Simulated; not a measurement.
# Cu₃SbSe₄ seen along its three axes

Cu₃SbSe₄ (space group I4̄2m, No. 121), a = 5.626 Å and c = 11.188 Å. The picture shows the structure after relaxing cell and atoms with PBEsol.

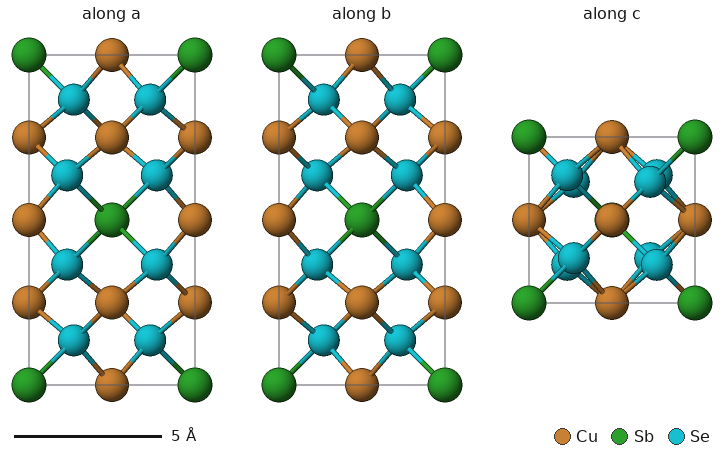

Down c the outline of the cell is a square, 5.63 Å on a side. The other two views show the cell's height c = 11.19 Å.

Atoms that lie behind one another merge in such a view: the 31 balls drawn show at 23 places down a, 23 places down b and 17 places down c.

Measured cost: 2.4 min on 4 threads of Arm Neoverse V1, shared host (cell relaxation, PBEsol, Cu3SbSe4, 8 atoms, k-mesh 8×8×8, cutoff 420 eV).
